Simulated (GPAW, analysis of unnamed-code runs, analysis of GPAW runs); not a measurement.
# Local vibrational mode of the Al-H pair in Si (r2SCAN) (GPAW)

Subject: Al-H pair in Si. Wanted: its local vibrational mode, in one set-up (r2SCAN, plane waves 500 eV, 64-site cell, r2SCAN lattice, k: the zone centre alone). The model is a cell of 64 host atoms with Al put on another atom's site and H put in between. The frequencies come from force constants among the defect atom and its neighbours, with the masses of the isotopes named. A meta-GGA costs about twice a GGA and mends lattice constants and part of the gap.

Measured beforehand: Si-H stretch, 1H: 2201 cm⁻¹, by IR absorption (quoted in “Local vibrational modes of impurities in silicon”, 2008, M.D. McCluskey, quoting earlier work (1987)).

Program: GPAW 26.7.0. Level of theory: GPAW plane-wave PAW DFT, r2SCAN; relaxation of all atoms of a defect supercell. Results are calculated unless marked as measured.

## Step 1: Starting point

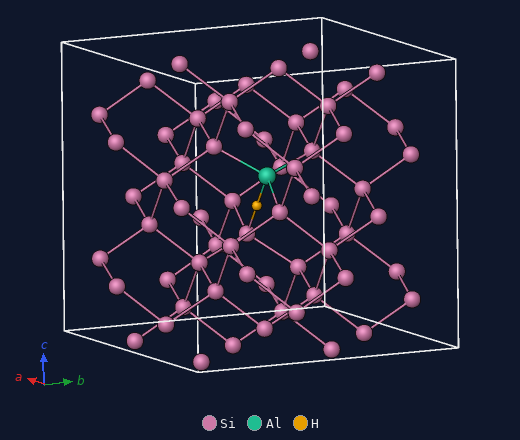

The cell as given, slightly off an axis (silicon pink, aluminium teal, hydrogen orange). Bonds to atoms that aren't drawn are left out.

The cell holds 65 atoms: 63 Si, 1 Al and 1 H. Cell: a = 10.899 Å, b = 10.899 Å, c = 10.899 Å, α = 90.0°, β = 90.0°, γ = 90.0°. It derives from Si (space group Fd-3m). Nearest the centre at fractional (0.346, 0.346, 0.346): H65 at 0.56 Å, Al8 at 1.01 Å, Si4 at 2.06 Å, Si49 at 2.58 Å, Si27 at 2.59 Å, Si42 at 2.60 Å, Si7 at 3.40 Å, Si6 at 3.41 Å.

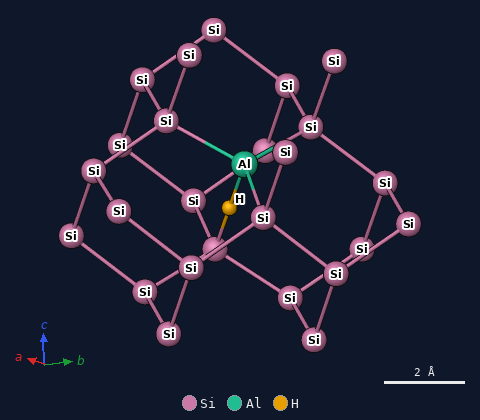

The atoms within 5 Å of the centre.

The host's primitive cell comes from a first run (GPAW plane-wave PAW DFT, r2SCAN; relaxation of cell and atoms of a defect-free cell): vectors of 3.854, 3.854 and 3.854 Å. That is 20.23 Å³ an atom, 1.0 % over the diffraction cell's volume. The supercell is built on it.

## Step 2: Relaxation, charge 0

Every later number rests on the structure around the defect, so the atoms are relaxed at the host's lattice first.

Contents of run.py:

```python
import numpy as np
from ase.io import read, write
from ase.parallel import parprint, world
from gpaw import GPAW, PW
from ase.optimize import BFGS

atoms = read('POSCAR')
calc = GPAW(mode=PW(500),
            xc='MGGA_X_R2SCAN+MGGA_C_R2SCAN',
            kpts={'size': (1, 1, 1), 'gamma': True},
            occupations={'name': 'fermi-dirac', 'width': 0.01},
            nbands=136,
            convergence={'density': 1e-05, 'forces': 0.001},
            maxiter=150,
            symmetry='off',
            txt='gpaw.txt')
atoms.calc = calc
opt = BFGS(atoms, trajectory='relax.traj', logfile='-')
done = opt.run(fmax=0.01, steps=80)
parprint('Converged:', done)
energy = atoms.get_potential_energy()
forces = atoms.get_forces()
parprint(f'Energy: {energy:.6f} eV, largest force {np.linalg.norm(forces, axis=1).max():.4f} eV/A')
calc.write('gs.gpw')
write('final.xyz', atoms)
for s in range(calc.get_number_of_spins()):
    parprint('Levels (eV), spin', s, calc.get_eigenvalues(kpt=0, spin=s)[-16:].round(3))
```

Contents of POSCAR:

```
Si Al Si H 
 1.0000000000000000
    10.8993844358810534    0.0000000000000018    0.0000000000000000
     0.0000000000000000   10.8993844358810534    0.0000000000000000
     0.0000000000000000    0.0000000000000000   10.8993844358810570
 Si  Al  Si  H  
   7   1  56   1
Direct
 -0.0001470357304401 -0.0009033354144619  0.2515904294995486
  0.0016491293938797  0.2507561752956677 -0.0002750851413867
  0.2512539145750211 -0.0012914384019402  0.0003563501379585
  0.2354128210550078  0.2379798853678944  0.2370135135626986
  0.1240541816689466  0.1261975899855607  0.3760189727049551
  0.1244551633644085  0.3762398029582104  0.1262382005926484
  0.3762282337506597  0.1262695888668393  0.1254966732651390
  0.3979510478596748  0.4003042570462682  0.3994907492586593
 -0.0014916032186134  0.0010607911342217  0.7501301622795044
 -0.0006968570399821  0.2508316674089611  0.5014798040950821
  0.2481757557458641 -0.0000598765401680  0.4998111943392286
  0.2509373486186518  0.2486296132451113  0.7492186436487047
  0.1261390693865238  0.1237462681884729  0.8757055333945614
  0.1267645773760890  0.3750737309561337  0.6254979249106460
  0.3767577432883251  0.1255090453747411  0.6248646846077828
  0.3749882256019186  0.3735336236995515  0.8761030423450198
  0.0001330951511539  0.5008537937421014  0.2483812282201226
 -0.0006482777400794  0.7482994506822153 -0.0002344520620859
  0.2501813747324432  0.5014509476680242 -0.0011085821747099
  0.2482786695724378  0.7499799502144774  0.2506353893485919
  0.1237281615527377  0.6262338341574301  0.3754766342685381
  0.1235754850069088  0.8742750986259085  0.1240986802816628
  0.3766061959210972  0.6255137553095702  0.1257233869021118
  0.3754000805814592  0.8749466756336596  0.3767900254058241
 -0.0006606108609447  0.4983807913747311  0.7494442514502916
 -0.0003956306329932  0.7492258922788735  0.5016159622491508
  0.2493415377064765  0.4982977553415316  0.4998105526012335
  0.2505785634998354  0.7504805105789066  0.7483262395595230
  0.1240541932316110  0.6264396989539284  0.8756323100765370
  0.1248847597668265  0.8732301802290598  0.6254707003631425
  0.3756749862991588  0.6261554453193420  0.6262555627906676
  0.3736949400181517  0.8743123489508215  0.8760913548084308
  0.4988796662466455 -0.0011540503716264  0.2508832440353713
  0.4994569192394363  0.2501723403797139 -0.0017442654469502
  0.7516046982639976  0.0008575397212339  0.0002380543767586
  0.7487210268542738  0.2510511791517773  0.2507914230587460
  0.6261709312423281  0.1236716734714551  0.3745187834871359
  0.6235253604018567  0.3744662187251580  0.1259526891117469
  0.8749248877131551  0.1260116332788290  0.1234709294008208
  0.8752636917997477  0.3767989827661032  0.3747525595847689
  0.5005792418630163 -0.0015714927864028  0.7492503405937961
  0.5016317896063678  0.2505091284676415  0.4993328033044987
  0.7492267399607341  0.0015099542051792  0.4993005663112114
  0.7514998960979621  0.2503615193891655  0.7490066642769748
  0.6257194489953003  0.1234161190260424  0.8755837933277043
  0.6261236735182326  0.3764368043870115  0.6252001237006319
  0.8750170706024730  0.1233200148797984  0.6242621244138089
  0.8765910666123187  0.3746114606697334  0.8758274316920053
  0.4986577379426801  0.4994899993581478  0.2511425112904105
  0.4998874630376315  0.7501855317360225  0.0018220905666699
  0.7481941451457178  0.4997086069840288  0.0001451835207434
  0.7502901515404379  0.7511997235310980  0.2486422165763620
  0.6242806069964718  0.6235224360403940  0.3758163207673336
  0.6250188380395091  0.8731943678904498  0.1253262499154432
  0.8734146645248023  0.6259048366548351  0.1248126957624202
  0.8740169364054511  0.8765479114956175  0.3749317656687318
  0.5006615465257690  0.5016565093143847  0.7495693798538473
  0.5018260243572159  0.7501439000384673  0.5001096744581295
  0.7503531968870421  0.4998236798211639  0.5017919999424052
  0.7490035746282556  0.7508148456968594  0.7513077704116878
  0.6233041829839798  0.6243023051103113  0.8749327072262747
  0.6249693065527626  0.8759494683612381  0.6234300737519856
  0.8737739298741791  0.6260850830674631  0.6241714786266910
  0.8758109235227099  0.8733586810834237  0.8748751956407506
  0.3150231780791495  0.3174544525422514  0.3158684277761489
```

Launch:

```console
OMP_NUM_THREADS=1 mpirun -n 4 gpaw python run.py > stdout
```

What it wrote:

```text
__  _  _
 | _ |_)|_||  |
 |__||  | ||/\| - 26.7.0

Input parameters:
  mode=PW(ecut=500.0),
  convergence={'density': 1e-05, 'forces': 0.001},
  kpts=MonkhorstPack(size=(1, 1, 1), gamma=True),
  maxiter=150,
  nbands=136,
  occupations=Occupations(name='fermi-dirac', width=0.01),
  symmetry=Symmetry(point_group=False, time_reversal=False),
  xc=XC(name='MGGA_X_R2SCAN+MGGA_C_R2SCAN')

Diagonalizing LCAO Hamiltonian
Converting LCAO to pw mode

                       Si           Si
              Si            Si
                   Si           Si
                Si Si        Si  Si
          Si            Si
           Si  Si    Si Si   Si   Si
            SSi          SSi
       Si        Si Si Si     Si    Si
              Si  Si        Si Si
         Si       SiAlSi        Si
              SiSi         SiSi  Si
          SSi    H      Si
            Si       Si  Si  Si   Si
             SiSi         Si
       Si        Si Si        Si
                  Si           Si
         Si           Si
              Si           Si

Atoms  # Å, Bohr magnetons
|    | symbol |         x |         y |         z |    initial magnetic moments |
|----|--------|-----------|-----------|-----------|-----------------------------|
|  0 |     Si | -0.001603 | -0.009846 |  2.742181 | ( 0.0000,  0.0000,  0.0000) |
|  1 |     Si |  0.017974 |  2.733088 | -0.002998 | ( 0.0000,  0.0000,  0.0000) |
|  2 |     Si |  2.738513 | -0.014076 |  0.003884 | ( 0.0000,  0.0000,  0.0000) |
|  3 |     Si |  2.565855 |  2.593834 |  2.583301 | ( 0.0000,  0.0000,  0.0000) |
|  4 |     Si |  1.352114 |  1.375476 |  4.098375 | ( 0.0000,  0.0000,  0.0000) |
|  5 |     Si |  1.356485 |  4.100782 |  1.375919 | ( 0.0000,  0.0000,  0.0000) |
|  6 |     Si |  4.100656 |  1.376261 |  1.367836 | ( 0.0000,  0.0000,  0.0000) |
|  7 |     Al |  4.337421 |  4.363070 |  4.354203 | ( 0.0000,  0.0000,  0.0000) |
|  8 |     Si | -0.016258 |  0.011562 |  8.175957 | ( 0.0000,  0.0000,  0.0000) |
|  9 |     Si | -0.007595 |  2.733911 |  5.465821 | ( 0.0000,  0.0000,  0.0000) |
| 10 |     Si |  2.704963 | -0.000653 |  5.447634 | ( 0.0000,  0.0000,  0.0000) |
[...]
| 64 |      H |  3.433559 |  3.460058 |  3.442771 | ( 0.0000,  0.0000,  0.0000) |

Unit cell  # Å
| periodic |         x |         y |         z |   lengths |    angles |
|----------|-----------|-----------|-----------|-----------|-----------|
|      yes | 10.899384 |  0.000000 |  0.000000 | 10.899384 | 90.000000 |
|      yes |  0.000000 | 10.899384 |  0.000000 | 10.899384 | 90.000000 |
|      yes |  0.000000 |  0.000000 | 10.899384 | 10.899384 | 90.000000 |

Number of symmetries: 1
Symmetry operations  # r_c * U_cc + t_c -> r_c
|   | kind |            matrix            |
|---|------|------------------------------|
| 0 |  E   |  1, 0, 0,  0, 1, 0,  0, 0, 1 |

BZ-sampling:
  Number of BZ points: 1
  Number of IBZ points: 1

  Monkhorst-Pack size: [1, 1, 1]
  Monkhorst-Pack shift: [0, 0, 0]

K-points  # in reciprocal-cell coordinates
|   |                                coordinates |     weight |
|---|--------------------------------------------|------------|
| 0 | (  0.00000000,   0.00000000,   0.00000000) | 1.00000000 |

Plane wave coefficients: 16398
Cutoff: 500.0 eV

Spin-components: 1 (collinear spins)
Bands:           136
Projectors:      323
Spin-degeneracy: 2
Datatype:        float64

Density:
  Valence electrons: 256.0
  Components: 1
  Grid points: [60 60 60]
  Charge: 0.0  # |e|

Potential:
  Grid points: [60 60 60]

species:
  Si:
    name:    Silicon
    Z:       14.0
    valence: 4
    core:    10
    charge:  0.0  # [|e|]
    compensation charges:
      type: gauss
      rc: 0.33  # [Å]
      lmax: 2
    cutoffs:
      filter: 1.86  # [Å]
      core: 2.06  # [Å]
    projectors
    | kind |    occ | energy [eV] | rcut [Å] |
    |------|--------|-------------|----------|
    |   3s |  2.000 |     -10.812 |    1.058 |
    |   3p |  2.000 |      -4.081 |    1.058 |
    |    s |        |      16.399 |    1.058 |
    |    p |        |      23.130 |    1.058 |
    |    d |        |       0.000 |    1.058 |

    Using partial waves for Si as LCAO basis

  Al:
    name:    Aluminium
    Z:       13.0
    valence: 3
    core:    10
    charge:  0.0  # [|e|]
    compensation charges:
      type: gauss
      rc: 0.34  # [Å]
      lmax: 2
    cutoffs:
      filter: 1.91  # [Å]
      core: 2.36  # [Å]
    projectors
    | kind |    occ | energy [eV] | rcut [Å] |
    |------|--------|-------------|----------|
    |   3s |  2.000 |      -7.753 |    1.085 |
    |   3p |  1.000 |      -2.712 |    1.085 |
    |    s |        |      19.459 |    1.085 |
    |    p |        |      24.499 |    1.085 |
    |    d |        |       0.000 |    1.085 |

    Using partial waves for Al as LCAO basis

  H:
    name:    Hydrogen
    Z:       1.0
    valence: 1
    core:    0
    charge:  0.0  # [|e|]
    compensation charges:
      type: gauss
      rc: 0.15  # [Å]
      lmax: 2
    cutoffs:
      filter: 0.85  # [Å]
      core: 0.53  # [Å]
    projectors
    | kind |    occ | energy [eV] | rcut [Å] |
    |------|--------|-------------|----------|
    |   1s |  1.000 |      -6.494 |    0.476 |
    |    s |        |      20.717 |    0.476 |
[...]
|----------|-----------|-----------|-----------|-----------|-----------|
[...]
|      yes |  0.000000 | 10.899384 |  0.000000 | 10.899384 | 90.000000 |
|      yes |  0.000000 |  0.000000 | 10.899384 | 10.899384 | 90.000000 |

Initialization done in: 1.844 s

convergence criteria:
- Maximum integral of absolute [dens]ity change: 1e-05 electrons / valence electron
- Maximum change in the atomic [forces] across last 2 cycles: 0.001 eV/Ang OR
Maximum error relative to the maximum force is below inf
- Maximum [total energy] change in last 3 cyles: 0.0005 eV / valence electron
- Maximum integral of absolute [eigenst]ate change: 4e-08 eV^2 / valence electron
maximum number of iterations: 150

SCF iterations
|iter     | |      energy | eigst |  dens |force |
|---------|-|-------------|-------|-------|------|
|iter:   1| | -547.344863c| -6.62 |       |      |
[...]
|iter:   4| | -547.344864c| -7.81c| -4.70 |      |
|iter:   5| | -547.344864c| -8.18c| -4.90 |      |
|iter:   6| | -547.344864c| -8.82c| -5.15c|-2.18 |
|iter:   7| | -547.344864c| -9.32c| -5.59c|-3.67c|

Converged in 7 steps
SCF loop duration: 81.694 s (11.671 s/step)
Energy contributions relative to reference atoms: (reference = -503455.601191)

Energy contributions:
  Kinetic:         352.627388
  Coulomb:        -286.901974
  Zero:             -1.292998
  External:          0.000000
  Xc:             -611.777280
  Entropy:          -0.000000
  Spinorbit:         0.000000
  ----------------------------
  Free energy:    -547.344864
  Extrapolated:   -547.344864

dipole moment: (186.129794, 92.116985, 92.386406)  # |e|*Ang

Fermi level: 5.462
Eigenvalues  # (at kpt = [0.000, 0.000, 0.000])
| band index |      eig [eV] | occ [0-2] |
|------------|---------------|-----------|
[...]
|        ... |               |           |
[...]
Gap: 0.774 eV
Transition (v -> c):
  (s=0, k=0, n=127, [0.00, 0.00, 0.00]) -> (s=0, k=0, n=128, [0.00, 0.00, 0.00])
No difference between direct/indirect transitions

Forces  # eV/Ang
|        x |        y |        z |
|----------|----------|----------|
[...]
Si           Si
                Si Si        Si  Si
          Si            Si
           Si  Si    Si  Si  Si   Si
            SSi          SSi
       Si        Si Si Si     Si    Si
              Si  Si        Si Si
         Si        SAlSi        Si
              SiSi         SiSi  Si
          SSi    H      SSi
            Si       Si  Si  Si   Si
             SiSi         Si
       Si        Si Si        Si
                  Si           Si
         Si           Si
              Si           Si

Atoms  # Å, Bohr magnetons
|    | symbol |         x |         y |         z |    initial magnetic moments |
|----|--------|-----------|-----------|-----------|-----------------------------|
[...]
|  7 |     Al |  4.350896 |  4.351467 |  4.354008 | ( 0.0000,  0.0000,  0.0000) |
[...]
| 59 |     Si |  8.173090 |  8.174315 |  8.175253 | ( 0.0000,  0.0000,  0.0000) |
| 60 |     Si |  6.811125 |  6.812493 |  9.538605 | ( 0.0000,  0.0000,  0.0000) |
| 61 |     Si |  6.810275 |  9.536924 |  6.813634 | ( 0.0000,  0.0000,  0.0000) |
| 62 |     Si |  9.536449 |  6.812447 |  6.813348 | ( 0.0000,  0.0000,  0.0000) |
| 63 |     Si |  9.536103 |  9.537500 |  9.538224 | ( 0.0000,  0.0000,  0.0000) |
| 64 |      H |  3.365521 |  3.390950 |  3.374463 | ( 0.0000,  0.0000,  0.0000) |

Unit cell  # Å
| periodic |         x |         y |         z |   lengths |    angles |
|----------|-----------|-----------|-----------|-----------|-----------|
|      yes | 10.899384 |  0.000000 |  0.000000 | 10.899384 | 90.000000 |
|      yes |  0.000000 | 10.899384 |  0.000000 | 10.899384 | 90.000000 |
|      yes |  0.000000 |  0.000000 | 10.899384 | 10.899384 | 90.000000 |

Initialization done in: 1.823 s

convergence criteria:
- Maximum integral of absolute [dens]ity change: 1e-05 electrons / valence electron
- Maximum change in the atomic [forces] across last 2 cycles: 0.001 eV/Ang OR
Maximum error relative to the maximum force is below inf
- Maximum [total energy] change in last 3 cyles: 0.0005 eV / valence electron
- Maximum integral of absolute [eigenst]ate change: 4e-08 eV^2 / valence electron
maximum number of iterations: 150

SCF iterations
|iter     | |      energy | eigst |  dens |force |
|---------|-|-------------|-------|-------|------|
|iter:   1| | -547.344881c| -6.81 |       |      |
|iter:   2| | -547.344883c| -8.23c| -4.37 |      |
|iter:   3| | -547.344881c| -7.48c| -4.43 |      |
|iter:   4| | -547.344881c| -7.82c| -4.77 |      |
|iter:   5| | -547.344881c| -8.17c| -5.02c|-1.99 |
|iter:   6| | -547.344881c| -8.94c| -5.30c|-3.32c|

Converged in 6 steps
SCF loop duration: 71.815 s (11.969 s/step)
Energy contributions relative to reference atoms: (reference = -503455.601191)

Energy contributions:
  Kinetic:         352.634412
  Coulomb:        -286.907039
  Zero:             -1.293001
  External:          0.000000
  Xc:             -611.779253
  Entropy:          -0.000000
  Spinorbit:         0.000000
  ----------------------------
  Free energy:    -547.344881
  Extrapolated:   -547.344881

dipole moment: (186.123257, 92.113902, 92.378494)  # |e|*Ang

Fermi level: 5.462
Eigenvalues  # (at kpt = [0.000, 0.000, 0.000])
| band index |      eig [eV] | occ [0-2] |
|------------|---------------|-----------|
[...]
|        ... |               |           |
[...]
|        131 |         6.083 |     0.000 |
|        132 |         6.106 |     0.000 |
|        133 |         6.106 |     0.000 |
|        134 |         6.408 |     0.000 |
|        135 |         6.461 |     0.000 |

Gap: 0.774 eV
Transition (v -> c):
  (s=0, k=0, n=127, [0.00, 0.00, 0.00]) -> (s=0, k=0, n=128, [0.00, 0.00, 0.00])
No difference between direct/indirect transitions

Forces  # eV/Ang
|        x |        y |        z |
|----------|----------|----------|
[...]
|  0.00103 |  0.00117 | -0.00119 |  # Si  60
|  0.00263 | -0.00075 |  0.00167 |  # Si  61
| -0.00146 |  0.00157 |  0.00252 |  # Si  62
| -0.00027 |  0.00124 | -0.00098 |  # Si  63
| -0.00331 |  0.00340 | -0.00227 |  # H   64

# Writing to gs.gpw (mode='')
```

Run time: 50 min. Hardware: 4 MPI ranks of Arm Neoverse V2, shared host; peak memory 1.9 GiB; 3.3 h of CPU time.

Relaxation path (22 of 24):

```tsv
step	energy less that of the first step (eV)
0	0.0000
1	-0.3125
2	-0.6685
3	-0.7086
4	-0.7498
5	-0.7656
7	-0.7794
8	-0.7824
9	-0.7843
10	-0.7858
11	-0.7869
12	-0.7877
13	-0.7883
14	-0.7887
15	-0.7890
16	-0.7893
18	-0.7897
19	-0.7898
20	-0.7899
21	-0.7900
22	-0.7900
23	-0.7900
```

The atoms that moved most (Å):

```tsv
atom	dx	dy	dz	length
Si49	0.096	0.088	-0.081	0.154
Si27	-0.065	0.101	0.087	0.148
Si42	0.063	-0.077	0.091	0.135
H65	-0.068	-0.069	-0.068	0.119
Si4	-0.049	-0.073	-0.064	0.109
Si7	0.008	-0.063	-0.054	0.083
Si6	-0.048	0.008	-0.064	0.080
Si5	-0.041	-0.063	0.012	0.076
```

Neighbours of the ideal centre at the end:

```tsv
atom	distance (Å)
H65	0.678
Al8	1.011
Si4	2.164
Si49	2.731
Si42	2.733
Si27	2.734
Si7	3.488
Si5	3.490
Si6	3.493
```

Neighbours of the added atoms: H65: Si4 1.49, Al8 1.69, Si6 3.00 Å.

(Part 1 of 2 ends here.)

[Logs are printed without paths, hosts, clocks, repeated set-up lines and the standing remarks that a program may print on its own settings, such as how far it seeks lower states.]

[Hosts, paths, dates, database ids (printed as entryN), source tags and the programs' standing remarks are cut or masked in the printed files.]

[For some hosts the program warned that the k-mesh of the response run may be too coarse for force constants and the static dielectric constant; such warnings are not shown here.]
